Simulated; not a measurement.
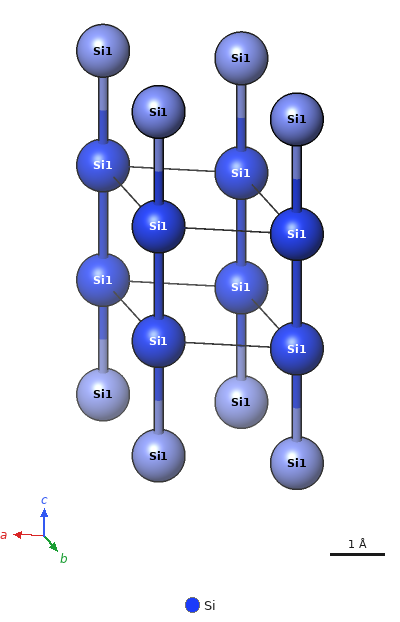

The structure as given in the input (ball-and-stick view of the cell of the calculation, seen at an oblique angle; neighbours outside the cell are drawn fainter; atoms are numbered from 1 in the order of the input).

# Run report: Si, geometry relaxation

The run: geometry relaxation of Si (P6/mmm, 1 atom in the cell). Method and program: DFT PBE+D3(BJ), scalar-relativistic, plane waves, PAW, no spin polarisation.

The structure was made by a generator, so it may or may not be a known phase. Figures and captions count atoms from 1; the log counts them from 0 in places.

**The input**
```yaml
crystal:
  lattice:
    - [2.6092092193, 0.0, 0.0]
    - [-1.3046046097, 2.2596414677, 0.0]
    - [0.0, 0.0, 2.446856611]
  atoms:
    - { symbol: Si, position: [0.0, 0.0, 0.0] }
basis:
  ecutwfc: 420
kpoints:
  mp_grid: { grid: [6, 6, 8] }
hamiltonian:
  xc: pbe
  dispersion: d3bj
scf:
  occupations: { method: gaussian, width: 0.1 }
  lower_state_search: "off"
output:
  forces: true
  stress: true
  eigenvalues: true
relax:
  adjacent_minimum: "off"
  f_tol: 0.04
  max_steps: 70
  cell: { stress_tol: 0.4 }
```

Launched with:
```bash
dft run input.yaml --threads 1 --pin off --max-ram 2560MiB --backend cpu --events-out ev --progress --plain --runs-dir out
```

**Log**
```
Engine: dft, aarch64-unknown-linux-gnu
Pseudopotentials: kind: paw
Pseudopotential: Si, paw, valence charge 4, recommended cutoff 420 eV (normal), Si.paw
Functional definition: PBE
  parameter kappa = 0.804
  parameter beta = 0.06672455060314922
  exchange = pbe_x(kappa = kappa, mu = beta*pi^2/3)
  correlation = pbe_c(beta = beta)
Crystal: 1 atoms, lattice volume = 14.426 Å³
Basis set: ecut = 420 eV, 279 PW (Γ), exchange–correlation on 36×36×36 points (8 copies of the dense FFT grid, shifted against one another)
Bands: 6, of which v1, the nominal top of the filled ones, is band 2 counted from 1 (1 counted from 0)
Symmetry: 24 space group operations
Space group: P6/mmm (ITA 191), of the structure as read, at distance tolerance 2.4e-5 Å
k-points: 35 of 288
Non-local potential: Si, projectors of the file, l = 0: 2, l = 1: 2, l = 2: 2
PAW form: soft (Blöchl's): semilocal exchange-correlation on the pseudo side does not see the compensation charge
PAW one-centre angular grid: Si, 110 points (default); XC on 64 Gauss nodes
Initial density: superposition of atomic densities (neutral atoms: chi_scale 0, normalization atom), corrected by the library's trained network
Initial wavefunctions: pseudopotential atomic-orbital guess
Functional: x = pbe(κ = 0.804, μ = 0.2195149727645171), c = pbe(β = 0.06672455060314922)
SCF iter   1: F=—  HF=-635.841489 eV  |F-HF|=—  |Δ(HF+E_count)|=         —  Δρ=2.65e-3  dr2=8.98e-4  ethr=1.77e-3  ⟨swp⟩=5.0  Hψ=1955  notcnv=0
preconditioner: auto → none  [insulator: Δε(μ)=0.135 eV  Ē_g=14.045 eV  σ=0.100 eV  W_gap=0.60  n_scr=0 (ndim 8)  ℏωp=19.6 eV  f_vac=0.000  D(μ)=1.26/eV (n_scr^D=20)  ε∞_Penn≈2.9]
SCF iter   2: F=—  HF=-635.841260 eV  |F-HF|=—  |Δ(HF+E_count)|=   2.29e-4  Δρ=8.86e-4  dr2=7.64e-5  ethr=2.24e-5  ⟨swp⟩=1.2  Hψ=499  notcnv=0
SCF iter   3: F=—  HF=-635.841241 eV  |F-HF|=—  |Δ(HF+E_count)|=   1.92e-5  Δρ=1.64e-4  dr2=1.57e-6  ethr=1.91e-6  ⟨swp⟩=1.5  Hψ=242  notcnv=0
iter 4 did not close the SCF: its close was put off for the readings that it lacked (scf_convergence_deferred on its scf_iter line)
SCF iter   4: F=-635.841242 eV  HF=-635.841242 eV  |F-HF|=8.32e-9  |Δ(HF+E_count)|=   1.33e-6  Δρ=1.66e-5  dr2=2.12e-8  ethr=3.91e-8  ⟨swp⟩=1.8  Hψ=253  notcnv=0
iter 5 did not close the SCF: its close was put off for the readings that it lacked (scf_convergence_deferred on its scf_iter line)
SCF iter   5: F=-635.841242 eV  HF=-635.841242 eV  |F-HF|=4.27e-10  |Δ(HF+E_count)|=   1.07e-8  Δρ=2.94e-6  dr2=1.11e-9  ethr=5.30e-10  ⟨swp⟩=2.0  Hψ=269  notcnv=0
SCF iter   6: F=-635.841242 eV  HF=-635.841242 eV  |F-HF|=2.05e-12  |Δ(HF+E_count)|=  3.44e-10  Δρ=1.50e-7  dr2=3.18e-12  ethr=2.78e-11  ⟨swp⟩=1.5  Hψ=667  notcnv=0
SCF 1 converged in 6 iterations: F = -635.841242 eV  dr2 = 3.18e-12
  greatest PAW one-centre occupation: 0.643 electrons in one spin orbital (limit 2), on the Si atom at site 0 (counted from 0), in its partial waves of l = 0
relax step   1: F+E_penalty+E_count = -635.84124249 eV  Δ(F+E_penalty+E_count) = +0.000e0 eV  max|allowed force component| = 0.000e0 eV/Å  Δτ_max = 0.0000 Å  P = -0.648 GPa  Ω = 14.426 Å³  (6 SCF iters, dr2 threshold 1.00e-7 eV, accepted)
Crystal: 1 atoms, lattice volume = 14.339 Å³
Initial density: handed on by an earlier stage of this run
Initial wavefunctions: those handed on with the density
iter 1 solved again at ethr=1.86e-5 eV; its pass at ethr=3.10e-3 eV (dr2=7.45e-4 eV) is discarded
SCF iter   1: F=—  HF=-635.850923 eV  |F-HF|=—  |Δ(HF+E_count)|=         —  Δρ=2.08e-3  dr2=7.56e-4  ethr=1.86e-5  ⟨swp⟩=1.1  Hψ=2083  notcnv=0
preconditioner: auto → none  [insulator: Δε(μ)=0.192 eV  Ē_g=14.097 eV  σ=0.100 eV  W_gap=0.71  n_scr=0 (ndim 8)  ℏωp=19.6 eV  f_vac=0.000  D(μ)=1.21/eV (n_scr^D=20)  ε∞_Penn≈2.9]
SCF iter   2: F=—  HF=-635.850644 eV  |F-HF|=—  |Δ(HF+E_count)|=   2.79e-4  Δρ=5.92e-4  dr2=5.90e-5  ethr=1.86e-5  ⟨swp⟩=1.0  Hψ=212  notcnv=0
SCF iter   3: F=—  HF=-635.850603 eV  |F-HF|=—  |Δ(HF+E_count)|=   4.10e-5  Δρ=3.57e-5  dr2=7.92e-8  ethr=2.50e-9  ⟨swp⟩=4.4  Hψ=1335  notcnv=0
SCF iter   4: F=-635.850603 eV  HF=-635.850603 eV  |F-HF|=4.40e-9  |Δ(HF+E_count)|=   4.05e-8  Δρ=8.14e-6  dr2=9.12e-9  ethr=1.98e-9  ⟨swp⟩=2.0  Hψ=673  notcnv=0
SCF 2 converged in 4 iterations: F = -635.850603 eV  dr2 = 9.12e-9
  greatest PAW one-centre occupation: 0.646 electrons in one spin orbital (limit 2), on the Si atom at site 0 (counted from 0), in its partial waves of l = 0
relax step   2: F+E_penalty+E_count = -635.85060293 eV  Δ(F+E_penalty+E_count) = -9.360e-3 eV  max|allowed force component| = 0.000e0 eV/Å  Δτ_max = 0.0000 Å  P = +0.503 GPa  Ω = 14.339 Å³  energy of the carried Pulay correction = +2.185e-5 eV  (4 SCF iters, dr2 threshold 1.00e-7 eV, accepted)
Crystal: 1 atoms, lattice volume = 14.130 Å³
Basis set: ecut = 420 eV, 267 PW (Γ), exchange–correlation on 36×36×36 points (8 copies of the dense FFT grid, shifted against one another)
iter 1 solved again at ethr=3.68e-4 eV; its pass at ethr=3.10e-3 eV (dr2=1.47e-2 eV) is discarded
SCF iter   1: F=—  HF=-635.894560 eV  |F-HF|=—  |Δ(HF+E_count)|=         —  Δρ=9.14e-3  dr2=1.46e-2  ethr=3.68e-4  ⟨swp⟩=1.0  Hψ=2230  notcnv=0
preconditioner: auto → none  [insulator: Δε(μ)=0.151 eV  Ē_g=14.252 eV  σ=0.100 eV  W_gap=0.61  n_scr=0 (ndim 8)  ℏωp=19.8 eV  f_vac=0.000  D(μ)=0.98/eV (n_scr^D=8)  ε∞_Penn≈2.9]
SCF iter   2: F=—  HF=-635.889060 eV  |F-HF|=—  |Δ(HF+E_count)|=   5.50e-3  Δρ=2.65e-3  dr2=1.15e-3  ethr=3.65e-4  ⟨swp⟩=1.0  Hψ=212  notcnv=0
SCF iter   3: F=—  HF=-635.888642 eV  |F-HF|=—  |Δ(HF+E_count)|=   4.18e-4  Δρ=1.82e-4  dr2=3.28e-6  ethr=2.87e-5  ⟨swp⟩=1.9  Hψ=266  notcnv=0
SCF iter   4: F=—  HF=-635.888619 eV  |F-HF|=—  |Δ(HF+E_count)|=   2.25e-5  Δρ=4.50e-5  dr2=2.79e-7  ethr=2.50e-9  ⟨swp⟩=6.7  Hψ=1286  notcnv=0
SCF iter   5: F=-635.888619 eV  HF=-635.888619 eV  |F-HF|=9.15e-11  |Δ(HF+E_count)|=   8.41e-8  Δρ=3.56e-6  dr2=1.02e-9  ethr=2.50e-9  ⟨swp⟩=4.0  Hψ=570  notcnv=0
SCF 3 converged in 5 iterations: F = -635.888619 eV  dr2 = 1.02e-9
  greatest PAW one-centre occupation: 0.652 electrons in one spin orbital (limit 2), on the Si atom at site 0 (counted from 0), in its partial waves of l = 0
relax step   3: F+E_penalty+E_count = -635.88861921 eV  Δ(F+E_penalty+E_count) = -3.802e-2 eV  max|allowed force component| = 0.000e0 eV/Å  Δτ_max = 0.0000 Å  P = +3.347 GPa  Ω = 14.130 Å³  energy of the carried Pulay correction = +8.635e-5 eV  (5 SCF iters, dr2 threshold 1.00e-7 eV, accepted)
Crystal: 1 atoms, lattice volume = 14.852 Å³
Basis set: ecut = 420 eV, 291 PW (Γ), exchange–correlation on 36×36×36 points (8 copies of the dense FFT grid, shifted against one another)
iter 1 solved again at ethr=1.72e-5 eV; its pass at ethr=3.10e-3 eV (dr2=6.88e-4 eV) is discarded
SCF iter   1: F=—  HF=-635.888814 eV  |F-HF|=—  |Δ(HF+E_count)|=         —  Δρ=2.39e-3  dr2=6.77e-4  ethr=1.72e-5  ⟨swp⟩=1.0  Hψ=2148  notcnv=0
preconditioner: auto → none  [insulator: Δε(μ)=0.232 eV  Ē_g=13.828 eV  σ=0.100 eV  W_gap=0.66  n_scr=0 (ndim 8)  ℏωp=19.3 eV  f_vac=0.000  D(μ)=0.87/eV (n_scr^D=8)  ε∞_Penn≈2.9]
SCF iter   2: F=—  HF=-635.888619 eV  |F-HF|=—  |Δ(HF+E_count)|=   1.95e-4  Δρ=1.07e-3  dr2=1.18e-4  ethr=1.69e-5  ⟨swp⟩=1.0  Hψ=210  notcnv=0
SCF iter   3: F=—  HF=-635.888587 eV  |F-HF|=—  |Δ(HF+E_count)|=   3.22e-5  Δρ=1.00e-4  dr2=9.33e-7  ethr=2.96e-6  ⟨swp⟩=1.3  Hψ=223  notcnv=0
SCF iter   4: F=—  HF=-635.888578 eV  |F-HF|=—  |Δ(HF+E_count)|=   8.97e-6  Δρ=1.10e-5  dr2=6.10e-9  ethr=2.50e-9  ⟨swp⟩=5.3  Hψ=1134  notcnv=0
SCF iter   5: F=-635.888578 eV  HF=-635.888578 eV  |F-HF|=3.05e-11  |Δ(HF+E_count)|=   2.44e-9  Δρ=1.30e-6  dr2=1.47e-10  ethr=1.53e-10  ⟨swp⟩=1.3  Hψ=599  notcnv=0
SCF 4 converged in 5 iterations: F = -635.888578 eV  dr2 = 1.47e-10
  greatest PAW one-centre occupation: 0.653 electrons in one spin orbital (limit 2), on the Si atom at site 0 (counted from 0), in its partial waves of l = 0
relax step   4: F+E_penalty+E_count = -635.88857822 eV  Δ(F+E_penalty+E_count) = +4.099e-5 eV  max|allowed force component| = 0.000e0 eV/Å  Δτ_max = 0.0000 Å  P = -2.097 GPa  Ω = 14.852 Å³  energy of the carried Pulay correction = -2.431e-5 eV  (5 SCF iters, dr2 threshold 1.00e-7 eV, accepted)
Crystal: 1 atoms, lattice volume = 14.616 Å³
iter 1 solved again at ethr=1.65e-5 eV; its pass at ethr=3.10e-3 eV (dr2=6.59e-4 eV) is discarded
SCF iter   1: F=—  HF=-635.892676 eV  |F-HF|=—  |Δ(HF+E_count)|=         —  Δρ=2.08e-3  dr2=6.74e-4  ethr=1.65e-5  ⟨swp⟩=1.1  Hψ=2114  notcnv=0
preconditioner: auto → none  [insulator: Δε(μ)=0.143 eV  Ē_g=13.951 eV  σ=0.100 eV  W_gap=0.59  n_scr=0 (ndim 8)  ℏωp=19.4 eV  f_vac=0.000  D(μ)=1.00/eV (n_scr^D=8)  ε∞_Penn≈2.9]
SCF iter   2: F=—  HF=-635.892454 eV  |F-HF|=—  |Δ(HF+E_count)|=   2.22e-4  Δρ=7.28e-4  dr2=7.07e-5  ethr=1.65e-5  ⟨swp⟩=1.0  Hψ=210  notcnv=0
SCF iter   3: F=—  HF=-635.892416 eV  |F-HF|=—  |Δ(HF+E_count)|=   3.84e-5  Δρ=8.88e-5  dr2=7.90e-7  ethr=1.77e-6  ⟨swp⟩=1.8  Hψ=265  notcnv=0
SCF iter   4: F=-635.892416 eV  HF=-635.892416 eV  |F-HF|=1.64e-9  |Δ(HF+E_count)|=   5.02e-8  Δρ=8.26e-6  dr2=7.87e-9  ethr=2.50e-9  ⟨swp⟩=5.1  Hψ=1128  notcnv=0
SCF 5 converged in 4 iterations: F = -635.892416 eV  dr2 = 7.87e-9
relax step   5: F+E_penalty+E_count = -635.89241559 eV  Δ(F+E_penalty+E_count) = -3.837e-3 eV  max|allowed force component| = 0.000e0 eV/Å  Δτ_max = 0.0000 Å  P = -0.624 GPa  Ω = 14.616 Å³  energy of the carried Pulay correction = +4.588e-6 eV  (4 SCF iters, dr2 threshold 1.00e-7 eV, accepted)
Crystal: 1 atoms, lattice volume = 14.529 Å³
iter 1 solved again at ethr=2.53e-6 eV; its pass at ethr=3.10e-3 eV (dr2=1.01e-4 eV) is discarded
SCF iter   1: F=—  HF=-635.892964 eV  |F-HF|=—  |Δ(HF+E_count)|=         —  Δρ=7.50e-4  dr2=1.02e-4  ethr=2.53e-6  ⟨swp⟩=1.2  Hψ=2002  notcnv=0
preconditioner: auto → none  [insulator: Δε(μ)=0.160 eV  Ē_g=14.008 eV  σ=0.100 eV  W_gap=0.62  n_scr=0 (ndim 8)  ℏωp=19.5 eV  f_vac=0.000  D(μ)=0.95/eV (n_scr^D=8)  ε∞_Penn≈2.9]
SCF iter   2: F=—  HF=-635.892923 eV  |F-HF|=—  |Δ(HF+E_count)|=   4.04e-5  Δρ=2.30e-4  dr2=8.99e-6  ethr=2.53e-6  ⟨swp⟩=1.0  Hψ=211  notcnv=0
SCF iter   3: F=—  HF=-635.892902 eV  |F-HF|=—  |Δ(HF+E_count)|=   2.14e-5  Δρ=1.96e-5  dr2=3.46e-8  ethr=2.50e-9  ⟨swp⟩=3.9  Hψ=1183  notcnv=0
SCF iter   4: F=-635.892902 eV  HF=-635.892902 eV  |F-HF|=4.00e-10  |Δ(HF+E_count)|=   2.17e-8  Δρ=3.13e-6  dr2=1.19e-9  ethr=8.65e-10  ⟨swp⟩=2.3  Hψ=667  notcnv=0
SCF 6 converged in 4 iterations: F = -635.892902 eV  dr2 = 1.19e-9
relax step   6: F+E_penalty+E_count = -635.89290173 eV  Δ(F+E_penalty+E_count) = -4.861e-4 eV  max|allowed force component| = 0.000e0 eV/Å  Δτ_max = 0.0000 Å  P = +0.115 GPa  Ω = 14.529 Å³  energy of the carried Pulay correction = +2.182e-5 eV  (4 SCF iters, dr2 threshold 1.00e-7 eV, accepted)
Initial wavefunctions: pseudopotential atomic-orbital guess (no wavefunctions were taken with the density)
iter 1 solved again at ethr=1.16e-7 eV; its pass at ethr=3.10e-3 eV (dr2=4.62e-6 eV) is discarded
SCF iter   1: F=—  HF=-635.893001 eV  |F-HF|=—  |Δ(HF+E_count)|=         —  Δρ=4.40e-5  dr2=2.35e-8  ethr=1.16e-7  ⟨swp⟩=2.7  Hψ=2595  notcnv=0
preconditioner: auto → none  [insulator: Δε(μ)=0.155 eV  Ē_g=14.007 eV  σ=0.100 eV  W_gap=0.61  n_scr=0 (ndim 8)  ℏωp=19.5 eV  f_vac=0.000  D(μ)=0.97/eV (n_scr^D=8)  ε∞_Penn≈2.9]
SCF iter   2: F=—  HF=-635.892981 eV  |F-HF|=—  |Δ(HF+E_count)|=   1.95e-5  Δρ=2.26e-5  dr2=6.40e-9  ethr=5.87e-10  ⟨swp⟩=2.0  Hψ=282  notcnv=0
SCF iter   3: F=-635.892981 eV  HF=-635.892981 eV  |F-HF|=1.46e-11  |Δ(HF+E_count)|=   8.38e-8  Δρ=1.20e-6  dr2=1.41e-10  ethr=1.60e-11  ⟨swp⟩=2.7  Hψ=711  notcnv=0
SCF 7 converged in 3 iterations: F = -635.892981 eV  dr2 = 1.41e-10
relax step   7: F+E_penalty+E_count = -635.89298106 eV  Δ(F+E_penalty+E_count) = -7.933e-5 eV  max|allowed force component| = 0.000e0 eV/Å  Δτ_max = 0.0000 Å  P = +0.120 GPa  Ω = 14.529 Å³  stress off target by 2.19e-1 GPa  SCF on the basis re-selected at this cell (its energy is not comparable with the rows above)  (3 SCF iters)
```

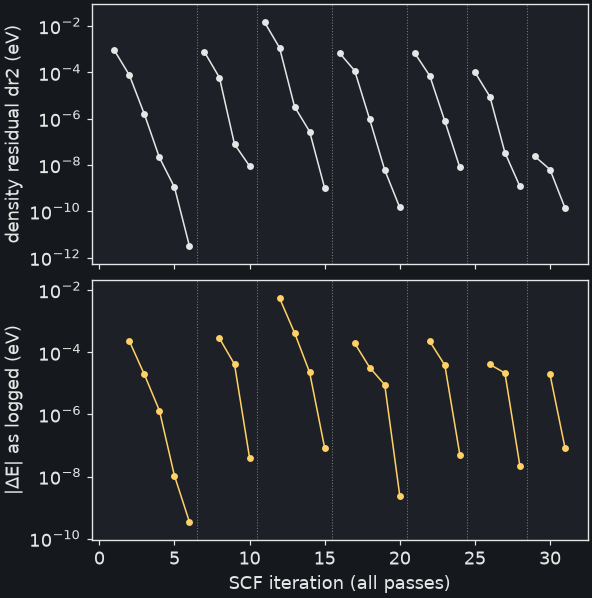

Convergence of the self-consistent field: density residual dr2 and size of the energy change against the SCF iteration. The dotted lines part the SCF passes of the relaxation: geometry steps, rejected trials and re-solves on a re-selected basis. The 7 passes take 3 to 6 iterations each, 31 in all.

```
basis re-selected at this cell: Δ(F+E_penalty+E_count) = -7.933e-5 eV, ΔP = +0.006 GPa vs the last step (what re-selecting the basis moved, of the pressure what is left beyond the Pulay correction that the steps carried, after the strain that the cell walked since its last selection, with what the two solves' SCF thresholds leave and, on support functions, any second-order correction that the steps lacked; it is no measure of the basis error at this ecutwfc). This SCF's stress stands 2.19e-1 GPa from its target on what of the cell is left free (relax.cell.stress_tol is 4.00e-1 GPa) and its largest allowed force component is 0.00e0 eV/Å (relax.f_tol is 4.00e-2 eV/Å): within both
SCF converged after 3 iterations
Free energy (F): -635.892981 eV
Harris-Foulkes:  -635.892981 eV  (|F-HF|=1.46e-11)
Internal energy: -635.888154 eV  (E = F + TS)
E sigma→0 (E₀):  -635.890567 eV
Entropy (-TS):   -0.004828 eV (-4.828 meV/atom)
Fermi energy:    10.565453 eV
--- Per-component energies (eV) ---
  E_band       = 18.801299
  E_kinetic    = 41.932199
  E_local      = -0.817357  (includes V_loc(G=0)·N_el)
  E_nonlocal   = 25.543003
  E_hartree    = 1.214536
  E_xc         = -56.194198
  E_vxc        = -48.103713  (∫ρ·V_xc dr)
  E_paw        = -512.456957  (= ΣΔE_a)
  E_vpaw       = -2.181927  (= ΣTr[D̂ρ^β])
  E_aug_tail   = 0.000007  (compensation charges beyond the density's cutoff)
  E_ewald      = -134.679691
  E_disp       = -0.429695  (pairwise vdW)
  E_smearing   = -0.004828  (= −TS)
  E_closure    = 0.000000  (closes the sum)
  Σ components = -635.892981   (vs F -635.892981, Δ=0.00e0)
--- Forces (eV/Å), atoms counted from 1 ---
  atom   1  Si    -0.00000000    -0.00000000     0.00000000
  max |Σ_I F_I| component: 1.54e-33 eV/Å
--- Stress (GPa, compression-positive) ---
        0.219419      -0.000000       0.000000
        0.000000       0.219419       0.000000
        0.000000       0.000000      -0.077986
  P = ⅓ Tr σ = 0.1203 GPa (1.203 kbar)
--- Band table (eV; the first three rows and the last of 35) ---
  k-point 0: bands = ["-3.9148", "16.1380", "16.9217", "22.3696", "22.3696", "23.4768"]
  k-point 1: bands = ["-3.5909", "12.1109", "21.1654", "22.6165", "22.6165", "23.7096"]
  k-point 2: bands = ["-2.6348", "8.1637", "23.3423", "23.3423", "24.3461", "24.3461"]
  k-point 34: bands = ["8.9412", "8.9412", "10.0446", "11.3294", "14.3081", "14.3081"]
--- Relaxed structure (6 steps of the walk, 6 accepted, 1 SCFs on fresh bases) ---
  F+E_penalty+E_count = -635.89298106 eV   max|allowed force component| = 0.000e0 eV/Å   (the final SCF, on the basis selected at the relaxed cell)
  cell:  # Å, volume = 14.5291 Å³
    - [2.5456724149768806, 2.816458053461575e-11, 0.0]
    - [-1.2728362075128314, 2.204616981069178, 0.0]
    - [0.0, 0.0, 2.5888186010298573]
  atoms:
    - { symbol: Si, position: [0.0, 0.0, 0.0] }
```

**Trajectory as extended XYZ (Å, eV, eV/Å), 7 frames, from step=1 to step=7**
```
1
Lattice="2.6092 0.0000 0.0000 -1.3046 2.2596 0.0000 0.0000 0.0000 2.4469" Properties=species:S:1:pos:R:3:forces:R:3 step=1 energy=-635.84124 pressure_GPa=-0.65
Si    0.0000    0.0000    0.0000    0.0000   0.0000   0.0000
1
Lattice="2.5907 0.0000 0.0000 -1.2954 2.2436 0.0000 0.0000 0.0000 2.4669" Properties=species:S:1:pos:R:3:forces:R:3 step=2 energy=-635.85060 pressure_GPa=0.50
Si    0.0000    0.0000    0.0000    0.0000   0.0000   0.0000
1
Lattice="2.5261 0.0000 0.0000 -1.2631 2.1877 0.0000 0.0000 0.0000 2.5569" Properties=species:S:1:pos:R:3:forces:R:3 step=3 energy=-635.88862 pressure_GPa=3.35
Si    0.0000    0.0000    0.0000    0.0000   0.0000   0.0000
1
Lattice="2.5533 0.0000 0.0000 -1.2766 2.2112 0.0000 0.0000 0.0000 2.6305" Properties=species:S:1:pos:R:3:forces:R:3 step=4 energy=-635.88858 pressure_GPa=-2.10
Si    0.0000    0.0000    0.0000    0.0000   0.0000   0.0000
1
Lattice="2.5556 0.0000 0.0000 -1.2778 2.2132 0.0000 0.0000 0.0000 2.5841" Properties=species:S:1:pos:R:3:forces:R:3 step=5 energy=-635.89242 pressure_GPa=-0.62
Si    0.0000    0.0000    0.0000    0.0000   0.0000   0.0000
1
Lattice="2.5457 0.0000 0.0000 -1.2728 2.2046 0.0000 0.0000 0.0000 2.5888" Properties=species:S:1:pos:R:3:forces:R:3 step=6 energy=-635.89290 pressure_GPa=0.11
Si    0.0000    0.0000    0.0000    0.0000   0.0000   0.0000
1
Lattice="2.5457 0.0000 0.0000 -1.2728 2.2046 0.0000 0.0000 0.0000 2.5888" Properties=species:S:1:pos:R:3:forces:R:3 step=7 energy=-635.89298 pressure_GPa=0.12
Si    0.0000    0.0000    0.0000    0.0000   0.0000   0.0000
```

**Results in brief**

| quantity | value |
| --- | --- |
| outcome | converged |
| space group (tolerance 0.01 Å) | P6/mmm (191) |
| electrons treated | 4 |
| free energy | −635.8930 eV |
| Fermi energy | 10.565 eV |
| gap on the k-point mesh | none (metallic) |
| pressure | 0.12 GPa |
| final volume | 14.53 Å³ |
| largest force (length of the vector) at the end | under 0.001 eV/Å |
| final cell | a = 2.546 Å, b = 2.546 Å, c = 2.589 Å, α = 90.00°, β = 90.00°, γ = 120.00° |
| hardware | 1 thread of Arm Neoverse V2, 24 GiB of memory available, shared host |
| wall time | 2.2 s |
| peak memory | 0.24 GiB |
